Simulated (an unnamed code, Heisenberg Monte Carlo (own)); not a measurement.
# GdN: the spin model worked by hand

Given the computed couplings of GdN, work out by hand what they imply, and check the program's own numbers.

Program: the unnamed code. Level of theory: PBEsol with U = 6 eV on Gd f; plane-wave spin-polarised DFT, collinear, default PAW files, exchange couplings from one run's states. Results are calculated unless marked as measured.

In doubt: warnings of the run leave room for a lower electronic state (unnamed code), so energies may not be the lowest and differences between runs may mislead; couplings from runs with rigid moments are approximate, which bears on exchange couplings and what follows from them.

**1. The starting structure**

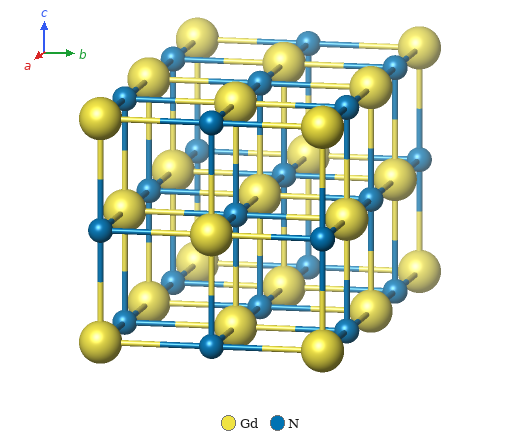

The cell as given, slightly off an axis (gadolinium yellow, nitrogen blue). 2×1×1 cells are drawn. This picture shows the conventional cell, with its axes. Some periodic images of atoms are drawn too.

**2. The couplings**

The input, input.yaml:

```yaml
crystal:
  lattice:
    - [0.0, 2.4884534714, 2.4884534714]
    - [2.4884534714, 0.0, 2.4884534714]
    - [2.4884534714, 2.4884534714, 0.0]
  atoms:
    - { symbol: Gd, position: [0.0, 0.0, 0.0], spin: 6.9 }
    - { symbol: "N", position: [0.5, 0.5, 0.5] }
magnetization:
  spin_polarized: true
kpoints:
  mp_grid: { grid: [10, 10, 10] }
  band_path:
    path:
      - [0.0, 0.0, 0.0]
      - [0.5, 0.0, 0.5]
      - [0.625, 0.25, 0.625]
      - [0.375, 0.375, 0.75]
      - [0.0, 0.0, 0.0]
      - [0.5, 0.5, 0.5]
      - [0.5, 0.25, 0.75]
    npoints: 11
hamiltonian:
  xc: pbesol
  hubbard:
    sites: [{ species: Gd, l: f, u_eff: 6.0 }]
    projectors: ortho-atomic
scf:
  occupations: { method: fermi_dirac, width: 0.1 }
  lower_state_search: "off"
output:
  write_bands: true
  eigenstates:
    nscf_kmesh: { grid: [10, 10, 10] }
    top_band: c36
    exchange_couplings: { magnetic: [{ species: Gd }] }
checkpoint:
  read: ground.run
```

Started as:

```
$ dft run input.yaml --threads 4 --pin off --max-ram 8192MiB --backend cpu --events-out ev --progress --plain --runs-dir out
```

Numbers of over 12 decimals in the logs are rounded to 6 here.

The program printed:

```text
[...]
k-point 1 ↑: bands = [... 8 lower, 7.8696, 8.0788, 8.0788, 8.0941, 13.9001, 14.2099, 14.2099, 17.0008, ... 3 higher]
  k-point 2 ↑: bands = [... 8 lower, 7.9009, 8.0433, 8.0433, 8.0955, 12.5828, 13.3601, 13.3601, 17.3304, ... 3 higher]
  k-point 46 ↓: bands = [... 8 lower, 17.0804, 18.5590, 19.1386, 19.1669, 19.2287, 19.2899, 19.3178, 19.6420, ... 3 higher]
Occupation matrices written to <dir>
[key lines of the parts left out:]
SCF converged after 2 iterations
Magnetization: 6.9981 μB (14.9990 up, 8.0010 down)
Free energy (F): -9609.582526 eV
Fermi energy:    14.439203 eV
```

Elapsed: 42 s, on 4 threads of Arm Neoverse V1, shared host; peak memory 1.4 GiB.

This run about the ferromagnetic state, at constrained moments, gave the couplings below. The convention is E = −Σ J_ij e_i·e_j over ordered pairs of unit vectors, so every pair counts twice and J > 0 favours parallel moments. The Gd atoms that carry the moments see the same couplings, so one of them stands for all; s is +1 for neighbours whose moment is parallel in this state and −1 for opposed ones.

| distance (Å) | neighbours z | s | J (meV) |
| --- | --- | --- | --- |
| 3.52 | 12 | +1 | 0.667 |
| 4.98 | 6 | +1 | 0.12 |
| 6.10 | 24 | +1 | 0.0108 |
| 7.04 | 12 | +1 | 0.0342 |
| 7.87 | 24 | +1 | 0.021 |
| 8.62 | 8 | +1 | 0.00156 |
| 9.31 | 48 | +1 | 0.00212 |
| 9.95 | 6 | +1 | 0.00777 |

Shells beyond 9.95 Å are left out: from this cut on the running sum stays, over the next shells, within 2.5 % of the sum out to 11.1 Å, so closeness to the program's value is partly built in; the exercise shows the formula.

**3. Mean-field temperature**

In mean field each spin sees h = 2 J₀ m along its own direction, with J₀ = Σ z s J (the 2 comes from counting each pair twice). For classical unit spins m = coth x − 1/x with x = h/k_BT, which is x/3 for small x, so order sets in at k_BT = 2 J₀/3.

| distance (Å) | z × s × J | term (meV) | running J₀ (meV) | 2 J₀/3k_B (K) |
| --- | --- | --- | --- | --- |
| 3.52 | 12 × (+1) × (0.667) | 8.00 | 8.00 | 61.9 |
| 4.98 | 6 × (+1) × (0.12) | 0.72 | 8.72 | 67.5 |
| 6.10 | 24 × (+1) × (0.0108) | 0.259 | 8.98 | 69.5 |
| 7.04 | 12 × (+1) × (0.0342) | 0.410 | 9.39 | 72.7 |
| 7.87 | 24 × (+1) × (0.021) | 0.504 | 9.90 | 76.6 |
| 8.62 | 8 × (+1) × (0.00156) | 0.0125 | 9.91 | 76.7 |
| 9.31 | 48 × (+1) × (0.00212) | 0.102 | 10.0 | 77.5 |
| 9.95 | 6 × (+1) × (0.00777) | 0.0466 | 10.1 | 77.8 |

With k_B = 0.08617 meV/K: T = 2 × 10.06 / (3 × 0.08617) = 77.8 K. The program, summing all shells, gives 80.5 K.

**4. Spin waves**

A small precession e_i ∝ exp(iq·R_i) about the ferromagnet obeys ħω(q) = (2g/μ)[J(0) − J(q)], without damping, with g = 2, μ = 6.997 the moment in Bohr magnetons that a rotation carries, and J(q) = Σ J cos(q·R). At the point W, q = (0.500, 0.250, 0.750) in fractions of the reciprocal vectors:

| distance (Å) | z | Σ cos(q·R) | (z − Σ cos) × J (meV) |
| --- | --- | --- | --- |
| 3.52 | 12 | -4.00 | 10.7 |
| 4.98 | 6 | 2.00 | 0.48 |
| 6.10 | 24 | 8.00 | 0.173 |
| 7.04 | 12 | -4.00 | 0.547 |
| 7.87 | 24 | -8.00 | 0.672 |
| 8.62 | 8 | -8.00 | 0.0250 |
| 9.31 | 48 | 16.00 | 0.0678 |
| 9.95 | 6 | 6.00 | 0 |

The sum is 12.6 meV, so ħω = 4 × 12.64 / 6.997 = 7.22 meV. The program's branch has 7.44 meV there.

**5. A check against total energies**

The energy of a collinear order is −Σ z s J a spin, with the signs s of that order. Summed by program over every pair out to 11.1 Å, against the free energies of self-consistent runs at a smearing of 0.1 eV (meV a magnetic atom, above «ferro +»; q in fractions of the reciprocal vectors of the smallest cell):

| typed order | from the couplings | self-consistent | largest moment (μB) |
| --- | --- | --- | --- |
| antiferro q=(0,0,1/2) +− | 10.7 | 10.8 | 6.92 |
| antiferro q=(0,1/2,1/2) +− | 12.0 | 11.7 | 6.91 |

**6. Summary of results**

```
J₀ from the table                       : 10.1 meV
mean-field temperature by hand          : 77.8 K
mean-field temperature of the program   : 80.5 K
magnon at W, by hand and by the program : 7.22 and 7.44 meV
```

What this shows: The table gives J₀ = 10.1 meV and a mean-field temperature of 77.8 K, 3.3 % from the program's value. Summed by distance, the neighbours at 3.52 Å support the order most, with 8.00 meV. The couplings miss the energies of the other orders by up to 2 %; leaving out the last 1 Å of pairs moves the sums by up to 0.345 meV. Fluctuations lower the estimate: 68.5 K by Tyablikov, 63.2 K by Monte Carlo (own code), smoothed heat-capacity peak and 69.8 K by its susceptibility peak, against 80.5 K in mean field.

Caveats: Couplings at another state differ pair by pair by 21 % of their summed size (both at rigid moments); this tests the other formula, not the couplings tabled. In sibling runs with other settings (the kind of rotation, the Hubbard U, the functional and Hund's J; 1 of 6 at rigid moments) the mean-field temperature, where this order stays the lowest by its couplings, runs from 34.3 to 85.3 K. This exercise is set only for crystals whose listed pairs give the program's mean-field value within 4 %, so that agreement is no test of the method. Temperatures are for classical spins of fixed length. Couplings of f moments are uncertain: rigid ones can be several times the constrained ones, and both can miss. Leaving out the upper third of the empty bands moves the rigid couplings of this run by 18 % of the largest, so the sums are far from converged. The cell is a computed entry of a database, at its computed volume; whether it is the phase that this substance takes at low temperature was not checked, so the results belong to this structure alone. The program's own search for lower states was off in the run that this rests on. The 4f shell is half filled, so it carries no orbital moment to first order.

[Logs and program files are shortened in this print: banners, set-up blocks, solver, clock and traceback lines can be left out without a mark of their own.]

[Logs are printed without paths, hosts, clocks, repeated set-up lines and the standing remarks that a program may print on its own settings, such as how far it seeks lower states.]

[Hosts, paths, dates, database ids (printed as entryN), source tags and the programs' standing remarks are cut or masked in the printed files.]

[Where a cell is said to come from a database of computed structures, the database is the Materials Project.]
